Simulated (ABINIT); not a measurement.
# BaO (Fm-3m): G0W0 in ABINIT against the exchange cutoff, part 2 of 2

Aim: move the exchange cutoff of a G0W0 run on BaO (Fm-3m) over a wide range.

ABINIT 10.8.3; LDA and many-body steps on it, plane waves. Known limits of the many-body steps: not at the basis limit; no spin-orbit coupling; coarse k mesh.

So far. Step 2 (Screening, 4×4×4 mesh, 31 bands, screening to 106.1 eV): Local fields lower ε∞ by 10 %. On a Γ-centred mesh this coarse the value itself is usually too large, while a short band sum pulls it down.

The database entry behind the starting cell differs from later determinations by our own check (about 0.7 % short), so it need not match the best structure at ambient conditions.

### 5. 14.4 Ha

Level of this step: G0W0 on LDA, plane waves, norm-conserving pseudopotentials (ABINIT).

The self-energy is evaluated for the states that the input lists, and the levels follow from it, in one-shot runs by the linearised quasiparticle equation.

File run.abi:

```
acell 3*1.0 Angstrom
rprim 
  -0.000000000000 2.750000000000 2.750000000000
  2.750000000000 -0.000000000000 2.750000000000
  2.750000000000 2.750000000000 -0.000000000000
ntypat 2
znucl 56 8
natom 2
typat 1 2
xred 
  0.000000000000 0.000000000000 0.000000000000
  0.500000000000 0.500000000000 0.500000000000
pp_dirpath "pseudos"
pseudos "Ba.upf, O.upf"
ecut 36
ngkpt 4 4 4
nshiftk 1
shiftk 0 0 0
kptopt 1
chksymbreak 0
istwfk *1
occopt 1
irdwfk 1
optdriver 4
nband 31
gwcalctyp 0
ecutsigx 14.4
symsigma 1
nkptgw 2
kptgw 
  0.5000000000 0.5000000000 0.0000000000
  0.0000000000 0.0000000000 0.0000000000
bdgw 
  6 10
  6 12
ecuteps 3.9
irdscr 1
ppmodel 1
indata_prefix "in"
outdata_prefix "out"
tmpdata_prefix "tmp"
```

On the command line:

```console
$ OMP_NUM_THREADS=1 mpirun -n 4 abinit run.abi > log
```

What it wrote:

```text
.Version 10.8.3 of ABINIT. v10.8.2 released Aug 2026.

 Symmetries : space group Fm -3 m (#225); Bravais cF (face-center cubic)
[... echo of the input left out ...]
== DATASET  1 ==================================================================
-   mpi_nproc: 4, omp_nthreads: 1 (-1 if OMP is not activated)

--- !DatasetInfo
iteration_state: {dtset: 1, }
dimensions: {natom: 2, nkpt: 8, mband: 31, nsppol: 1, nspinor: 1, nspden: 1, mpw: 2914, }
cutoff_energies: {ecut:  36.0, pawecutdg:  -1.0, }
[...]
Band     E0 <VxcDFT>   SigX SigC(E0)      Z dSigC/dE  Sig(E)    E-E0       E
[...]
11  10.087 -10.115  -4.928  -3.477   0.844  -0.185  -8.672   1.443  11.529
       12  10.087 -10.115  -4.928  -3.477   0.844  -0.185  -8.672   1.443  11.529

== END DATASET(S) ==============================================================
================================================================================

 -outvars: echo values of variables after computation  --------
           etotal      0.0000000000E+00
            nband          31
             nkpt           8
          spgroup         225
 [... the other variables as echoed above ...]

 Calculation completed.
```

It took 2.8 s on 4 MPI ranks of Arm Neoverse V2, shared host; peak memory 0.13 GiB; 11 s of CPU time.

Numbers from this step:

* G0W0 gap on the points computed: 2.995 eV
* starting gap on the mesh: 1.801 eV
* k of the valence top: 0.5, 0.5, 0
* k of the conduction bottom: 0.5, 0.5, 0
* least direct G0W0 gap on the computed points: 2.995 eV

The gap on the mesh goes from 1.80 eV to 3.00 eV, a correction of +1.19 eV.

### 6. 25.2 Ha

Edit run.abi of step 5 so:

```diff
@@ -26,3 +26,3 @@
 gwcalctyp 0
-ecutsigx 14.4
+ecutsigx 25.2
 symsigma 1
```

What it wrote:

```text
.Version 10.8.3 of ABINIT. v10.8.2 released Aug 2026.

 Symmetries : space group Fm -3 m (#225); Bravais cF (face-center cubic)
[... echo of the input left out ...]
== DATASET  1 ==================================================================
-   mpi_nproc: 4, omp_nthreads: 1 (-1 if OMP is not activated)

--- !DatasetInfo
iteration_state: {dtset: 1, }
dimensions: {natom: 2, nkpt: 8, mband: 31, nsppol: 1, nspinor: 1, nspden: 1, mpw: 2914, }
cutoff_energies: {ecut:  36.0, pawecutdg:  -1.0, }
[...]
Band     E0 <VxcDFT>   SigX SigC(E0)      Z dSigC/dE  Sig(E)    E-E0       E
[...]
11  10.087 -10.115  -4.929  -3.477   0.844  -0.185  -8.672   1.442  11.529
       12  10.087 -10.115  -4.929  -3.477   0.844  -0.185  -8.672   1.442  11.529

== END DATASET(S) ==============================================================
================================================================================

 -outvars: echo values of variables after computation  --------
           etotal      0.0000000000E+00
            nband          31
             nkpt           8
          spgroup         225
 [... the other variables as echoed above ...]

 Calculation completed.
```

Wall time 2.8 s (4 MPI ranks); peak memory 0.15 GiB.

This step gave:

```yaml
g0w0_gap_on_the_points_computed: 3.098 eV
starting_gap_on_the_mesh: 1.801 eV
k_of_the_valence_top: 0.5, 0.5, 0
k_of_the_conduction_bottom: 0.5, 0.5, 0
least_direct_g0w0_gap_on_the_computed_points: 3.098 eV
```

Against the run before, the gap moves by +0.103 eV.

### 7. 36 Ha

Edit run.abi of step 6 so:

```diff
@@ -26,3 +26,3 @@
 gwcalctyp 0
-ecutsigx 25.2
+ecutsigx 36
 symsigma 1
```

What it wrote:

```text
.Version 10.8.3 of ABINIT. v10.8.2 released Aug 2026.

 Symmetries : space group Fm -3 m (#225); Bravais cF (face-center cubic)
[... echo of the input left out ...]
== DATASET  1 ==================================================================
-   mpi_nproc: 4, omp_nthreads: 1 (-1 if OMP is not activated)

--- !DatasetInfo
iteration_state: {dtset: 1, }
dimensions: {natom: 2, nkpt: 8, mband: 31, nsppol: 1, nspinor: 1, nspden: 1, mpw: 2914, }
cutoff_energies: {ecut:  36.0, pawecutdg:  -1.0, }
[...]
Band     E0 <VxcDFT>   SigX SigC(E0)      Z dSigC/dE  Sig(E)    E-E0       E
[...]
11  10.087 -10.115  -4.929  -3.477   0.844  -0.185  -8.672   1.442  11.529
       12  10.087 -10.115  -4.929  -3.477   0.844  -0.185  -8.672   1.442  11.529

== END DATASET(S) ==============================================================
================================================================================

 -outvars: echo values of variables after computation  --------
           etotal      0.0000000000E+00
            nband          31
             nkpt           8
          spgroup         225
 [... the other variables as echoed above ...]

 Calculation completed.
```

It took 2.9 s on 4 MPI ranks; peak memory 0.15 GiB.

Numbers from this step:

* G0W0 gap on the points computed: 3.112 eV
* starting gap on the mesh: 1.801 eV
* k of the valence top: 0.5, 0.5, 0
* k of the conduction bottom: 0.5, 0.5, 0
* least direct G0W0 gap on the computed points: 3.112 eV

Against the run before, the gap moves by +0.014 eV.

### 8. The runs together

Times are wall times on 4 MPI ranks of Arm Neoverse V2, shared host, good to a factor of about two. A run's time includes the screening step that it read.

| run | mesh | bands | screening cutoff (eV) | DFT gap (eV) | gap on the mesh (eV) | direct (eV) | ε∞ used | time |
| --- | --- | --- | --- | --- | --- | --- | --- | --- |
| 3.6 Ha | 4×4×4 | 31 | 106.1 | 1.801 | 1.479 | 1.479 | 4.34 | 6.7 s |
| 7.2 Ha | 4×4×4 | 31 | 106.1 | 1.801 | 2.555 | 2.555 | 4.34 | 7 s |
| 14.4 Ha | 4×4×4 | 31 | 106.1 | 1.801 | 2.995 | 2.995 | 4.34 | 7.1 s |
| 25.2 Ha | 4×4×4 | 31 | 106.1 | 1.801 | 3.098 | 3.098 | 4.34 | 7.2 s |
| 36 Ha | 4×4×4 | 31 | 106.1 | 1.801 | 3.112 | 3.112 | 4.34 | 7.2 s |

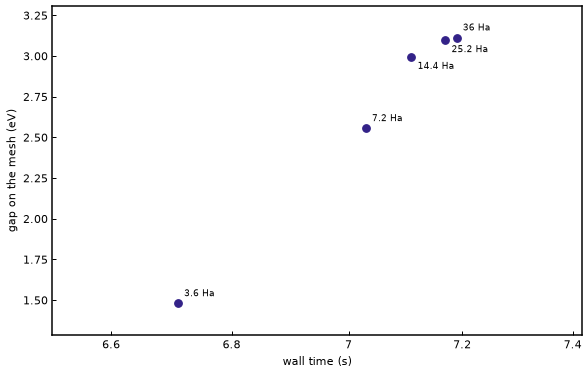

Result against wall time.

### 9. Results

| Item | Value |
| --- | --- |
| 3.6 Ha | 1.479 eV |
| 7.2 Ha | 2.555 eV |
| 14.4 Ha | 2.995 eV |
| 25.2 Ha | 3.098 eV |
| 36 Ha | 3.112 eV |
| known limits | not at the basis limit; no spin-orbit coupling; coarse k mesh |

What this shows: The setting moved: exchange cutoff. From 3.6 Ha to 36 Ha the gap moves by +1.63 eV. The last step still moves it by +0.014 eV. Bands and screening cutoff are coupled, so a series along one setting does not show full convergence. Below the screening cutoff the correlation part is cut too. Bands and cutoff are finite, so the gap is not at the basis limit. The miss can reach some tenths of an eV and take either sign; the mesh is an error of its own. In the G0W0 runs levels were corrected at 2 k points alone, so a gap called «on the mesh» is the least over those, and an edge elsewhere would be missed. The 4×4×4 mesh is coarse for this cell, which bears on the long-range parts of exchange and screening. The many-body steps are scalar-relativistic: spin-orbit coupling is not in them.

[Paths, hosts, dates, memory and timing lines, banners, echoed tables and standing remarks are left out of the program output.]

[Logs are printed without paths, hosts, clocks, repeated set-up lines and the standing remarks that a program may print on its own settings, such as how far it seeks lower states.]

[Runs of the session that timed out or met a known fault of the program may be left out.]

[Hosts, paths, dates, database ids (printed as entryN), source tags and the programs' standing remarks are cut or masked in the printed files.]

[G0W0 gaps are taken among the corrected bands and points alone; a level outside them can change the order at an edge.]

[Where the unnamed code stands beside ABINIT at settings called matched, ABINIT's density can come from a denser mesh and the files from another edition; pairs whose starting gaps differed by over 0.03 eV were left out, so agreement reads better than it is.]
